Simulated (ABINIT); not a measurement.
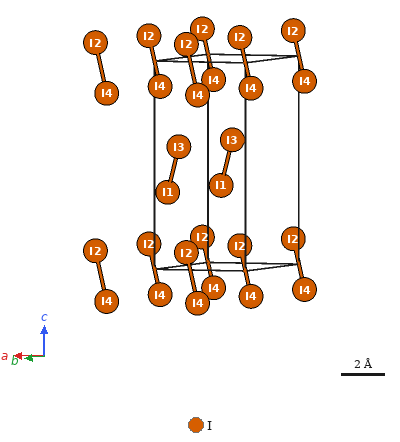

Fig. 1: The input geometry (ball-and-stick view of the cell of the calculation, repeated 1 × 2 × 1, seen at an oblique angle; atoms are numbered from 1 in the order of the input). Near neighbours in the crystal (not all of them lie inside the picture): I has 1 I at 2.68 Å.

## G0W0 calculation of I (part 1 of 3)

I (Cmce, 4 atoms in the cell), computed with Kohn-Sham DFT of a periodic cell, PBE, PseudoDojo NC SR PBE v0.4.1 standard, G0W0, no spin polarisation (ABINIT 10.8.3).

The structure derives from an entry of the Crystallography Open Database.

Input file:
```
ndtset 4

pp_dirpath "./"
pseudos "I.upf"

acell 4.353113857 4.353113857 9.79344 Angstrom
rprim
     0.8350424821    -0.5501854715     0.0000000000
     0.8350424821     0.5501854715     0.0000000000
     0.0000000000     0.0000000000     1.0000000000
ntypat 1
znucl 53
natom 4
typat 1 1 1 1
chkprim 0
chksymtnons 0
tolsym 1.0e-6
xred
   0.6493000000   0.3507000000   0.3844000000
   0.1493000000   0.8507000000   0.1156000000
   0.3507000000   0.6493000000   0.6156000000
   0.8507000000   0.1493000000   0.8844000000

ecut 26.0

kptopt 1
ngkpt 4 4 2
nshiftk 1
shiftk 0.0 0.0 0.0
istwfk *1

ixc 11

occopt 1

nstep 80
diemac 6.0

iomode 3
prteig 0
prtebands 0

nband1 14
tolvrs1 1.0e-12
prtden1 1
prtwf1 0

iscf2 -2
getden2 1
nband2 117
nbdbuf2 10
tolwfr2 1.0e-12
nstep2 120
prtden2 0

optdriver3 3
getwfk3 2
nband3 107
ecuteps3 3.5
ecutwfn3 16.0
inclvkb3 2
ppmodel3 1

optdriver4 4
getwfk4 2
nband4 107
ecuteps4 3.5
ecutsigx4 26.0
ecutwfn4 26.0
symsigma4 1
getscr4 3
ppmodel4 1
gw_qprange4 0
```

Launched with:
```bash
mpirun --bind-to none -np 4 abinit run.abi > log 2>&1
```

Output:
```
.Version 10.8.3 of ABINIT
 DATASET    1 : space group Cm c a (# 64); Bravais oC (1-face-center ortho.)
================================================================================
 Values of the parameters that define the memory need for DATASET  1.
     intxc =       0    ionmov =       0      iscf =       7    lmnmax =       6
     lnmax =       6     mgfft =      90  mpssoang =       3    mqgrid =    4249
     natom =       4  nloc_mem =       1    nspden =       1   nspinor =       1
    nsppol =       1      nsym =       8    n1xccc =    2501    ntypat =       1
    occopt =       1   xclevel =       2
       mpw =        7355          nfft =      144000          nkpt =          14
================================================================================
================================================================================

 DATASET    2 : space group Cm c a (# 64); Bravais oC (1-face-center ortho.)
================================================================================
 Values of the parameters that define the memory need for DATASET  2.
     intxc =       0    ionmov =       0      iscf =      -2    lmnmax =       6
     lnmax =       6     mgfft =      90  mpssoang =       3    mqgrid =    4249
     natom =       4  nloc_mem =       1    nspden =       1   nspinor =       1
    nsppol =       1      nsym =       8    n1xccc =    2501    ntypat =       1
    occopt =       1   xclevel =       2
       mpw =        7355          nfft =      144000          nkpt =          14
================================================================================
================================================================================

 DATASET    3 : space group Cm c a (# 64); Bravais oC (1-face-center ortho.)
================================================================================
 Values of the parameters that define the memory need for DATASET  3.
     intxc =       0    ionmov =       0      iscf =       7    lmnmax =       6
     lnmax =       6     mgfft =      72  mpssoang =       3    mqgrid =    3333
     natom =       4  nloc_mem =       1    nspden =       1   nspinor =       1
    nsppol =       1      nsym =       8    n1xccc =    2501    ntypat =       1
    occopt =       1   xclevel =       2
       mpw =        3537          nfft =       64800          nkpt =          14
================================================================================
================================================================================

 DATASET    4 : space group Cm c a (# 64); Bravais oC (1-face-center ortho.)
================================================================================
 Values of the parameters that define the memory need for DATASET  4.
     intxc =       0    ionmov =       0      iscf =       7    lmnmax =       6
     lnmax =       6     mgfft =      90  mpssoang =       3    mqgrid =    4249
     natom =       4  nloc_mem =       1    nspden =       1   nspinor =       1
    nsppol =       1      nsym =       8    n1xccc =    2501    ntypat =       1
    occopt =       1   xclevel =       2
       mpw =        7355          nfft =      144000          nkpt =          14
================================================================================
================================================================================

--------------------------------------------------------------------------------
------------- Echo of variables that govern the present computation ------------
--------------------------------------------------------------------------------
 -outvars: echo values of preprocessed input variables --------
            acell      8.2261929846E+00  8.2261929846E+00  1.8506919431E+01 Bohr
              amu      1.26904470E+02
          chkprim           0
      chksymtnons           0
           diemac      6.00000000E+00
             ecut1     2.60000000E+01 Hartree
             ecut2     2.60000000E+01 Hartree
             ecut3     1.60000000E+01 Hartree
             ecut4     2.60000000E+01 Hartree
          ecuteps1     0.00000000E+00 Hartree
          ecuteps2     0.00000000E+00 Hartree
          ecuteps3     3.50000000E+00 Hartree
          ecuteps4     3.50000000E+00 Hartree
         ecutsigx1     0.00000000E+00 Hartree
         ecutsigx2     0.00000000E+00 Hartree
         ecutsigx3     0.00000000E+00 Hartree
         ecutsigx4     2.60000000E+01 Hartree
          ecutwfn1     0.00000000E+00 Hartree
          ecutwfn2     0.00000000E+00 Hartree
          ecutwfn3     1.60000000E+01 Hartree
          ecutwfn4     2.60000000E+01 Hartree
           getden1          0
           getden2          1
           getden3          0
           getden4          0
           getscr1          0
           getscr2          0
           getscr3          0
           getscr4          3
           getwfk1          0
           getwfk2          0
           getwfk3          2
           getwfk4          2
             iscf1          7
             iscf2         -2
             iscf3          7
             iscf4          7
              ixc          11
           jdtset        1    2    3    4
         kptrlatt        4    0    0      0    4    0      0    0    2
          kptrlen      3.29047719E+01
            natom           4
            nband1         14
            nband2        117
            nband3        107
            nband4        107
           nbdbuf1          0
           nbdbuf2         10
           nbdbuf3          0
           nbdbuf4          0
           ndtset           4
            ngfft1         40      40      90
            ngfft2         40      40      90
            ngfft3         30      30      72
            ngfft4         40      40      90
             nkpt          14
           npweps1          0
           npweps2          0
           npweps3        369
           npweps4        369
          npwsigx1          0
          npwsigx2          0
          npwsigx3          0
          npwsigx4       7355
            nstep1         80
            nstep2        120
            nstep3         80
            nstep4         80
             nsym           8
           ntypat           1
        optdriver1          0
        optdriver2          0
        optdriver3          3
        optdriver4          4
           prtden1          1
           prtden2          0
           prtden3          1
           prtden4          1
        prtebands           0
           prteig           0
            prtwf1          0
            prtwf2          1
            prtwf3          1
            prtwf4          1
            rprim      8.3504248210E-01 -5.5018547150E-01  0.0000000000E+00
                       8.3504248210E-01  5.5018547150E-01  0.0000000000E+00
                       0.0000000000E+00  0.0000000000E+00  1.0000000000E+00
          spgroup          64
           tolsym      1.00000000E-06
           tolvrs1     1.00000000E-12
           tolvrs2     0.00000000E+00
           tolvrs3     0.00000000E+00
           tolvrs4     0.00000000E+00
           tolwfr1     0.00000000E+00
           tolwfr2     1.00000000E-12
           tolwfr3     0.00000000E+00
           tolwfr4     0.00000000E+00
            typat      1  1  1  1
           xangst      3.6350350000E+00 -7.1515297197E-01  3.7645983360E+00
                       3.6350350000E+00  1.6798670279E+00  1.1321216640E+00
                       3.6350350000E+00  7.1515297197E-01  6.0288416640E+00
                       3.6350350000E+00 -1.6798670279E+00  8.6613183360E+00
            xcart      6.8692206081E+00 -1.3514432552E+00  7.1140598291E+00
                       6.8692206081E+00  3.1744886107E+00  2.1393998862E+00
                       6.8692206081E+00  1.3514432552E+00  1.1392859601E+01
                       6.8692206081E+00 -3.1744886107E+00  1.6367519544E+01
             xred      6.4930000000E-01  3.5070000000E-01  3.8440000000E-01
                       1.4930000000E-01  8.5070000000E-01  1.1560000000E-01
                       3.5070000000E-01  6.4930000000E-01  6.1560000000E-01
                       8.5070000000E-01  1.4930000000E-01  8.8440000000E-01
            znucl       53.00000

================================================================================

 chkinp: Checking input parameters for consistency, jdtset=   1.

 chkinp: Checking input parameters for consistency, jdtset=   2.

 chkinp: Checking input parameters for consistency, jdtset=   3.

 chkinp: Checking input parameters for consistency, jdtset=   4.

================================================================================
== DATASET  1 ==================================================================

--- !DatasetInfo
iteration_state: {dtset: 1, }
dimensions: {natom: 4, nkpt: 14, mband: 14, nsppol: 1, nspinor: 1, nspden: 1, mpw: 7355, }
cutoff_energies: {ecut:  26.0, pawecutdg:  -1.0, }
electrons: {nelect:   2.80000000E+01, charge:   0.00000000E+00, occopt:   1.00000000E+00, tsmear:   1.00000000E-02, }
meta: {optdriver: 0, ionmov: 0, optcell: 0, iscf: 7, paral_kgb: 0, }
...

 Exchange-correlation functional for the present dataset will be:
  GGA: Perdew-Burke-Ernzerhof functional - ixc=11
  J.P.Perdew, K.Burke, M.Ernzerhof, PRL 77, 3865 (1996)

 Real(R)+Recip(G) space primitive vectors, cartesian coordinates (Bohr,Bohr^-1):
 R(1)=  6.8692206 -4.5259319  0.0000000  G(1)=  0.0727885 -0.1104745  0.0000000
 R(2)=  6.8692206  4.5259319  0.0000000  G(2)=  0.0727885  0.1104745  0.0000000
 R(3)=  0.0000000  0.0000000 18.5069194  G(3)=  0.0000000  0.0000000  0.0540338
 Unit cell volume ucvol=  1.1507463E+03 bohr^3
 Angles (23,13,12)=  9.00000000E+01  9.00000000E+01  6.67594760E+01 degrees

 getcut: wavevector=  0.0000  0.0000  0.0000  ngfft=  40  40  90
         ecut(hartree)=     26.000   => boxcut(ratio)=   2.11844

--- Pseudopotential description ------------------------------------------------
- pspini: atom type   1  psp file is ./I.upf
  53.00000   7.00000  171031                  znucl, zion, pspdat
12 -101130 2 -1 1196                          pspcod,pspxc,lmax,lloc,mmax
     nproj     2     2     2

   2.14710357E+03                                ecore*ucvol(ha*bohr**3)
--------------------------------------------------------------------------------

================================================================================

--- !BeginCycle
iteration_state: {dtset: 1, }
solver: {iscf: 7, nstep: 80, nline: 4, wfoptalg: 0, }
tolerances: {tolvrs: 1.00E-12, }
...

     iter   Etot(hartree)      deltaE(h)  residm     vres2
 ETOT  1  -51.688101769385    -5.169E+01 1.568E-02 1.887E+01
 ETOT  2  -51.736134728609    -4.803E-02 1.230E-04 1.289E+00
 ETOT  3  -51.736275997166    -1.413E-04 4.922E-06 7.111E-02
 ETOT  4  -51.736284570511    -8.573E-06 1.949E-07 1.403E-02
 ETOT  5  -51.736286117883    -1.547E-06 3.099E-08 1.833E-04
 ETOT  6  -51.736286139054    -2.117E-08 7.472E-10 2.311E-06
 ETOT  7  -51.736286139477    -4.233E-10 1.762E-10 1.282E-07
 ETOT  8  -51.736286139510    -3.206E-11 3.346E-12 6.435E-09
 ETOT  9  -51.736286139511    -1.762E-12 1.174E-12 2.224E-10
 ETOT 10  -51.736286139512    -6.324E-13 2.022E-14 4.655E-12
 ETOT 11  -51.736286139511     9.592E-13 8.235E-15 9.798E-14

 At SCF step   11       vres2   =  9.80E-14 < tolvrs=  1.00E-12 =>converged.

 Cartesian components of stress tensor (hartree/bohr^3)
  sigma(1 1)= -2.96935106E-05  sigma(3 2)=  0.00000000E+00
  sigma(2 2)= -3.50637505E-05  sigma(3 1)=  0.00000000E+00
  sigma(3 3)= -8.76330502E-05  sigma(2 1)=  0.00000000E+00
```

The ABINIT run behind this (4 atoms in its input) took 2.8 min of wall time on 4 MPI ranks of Intel Xeon 6975P-C (Granite Rapids). The host was shared with other jobs, which can slow a run.
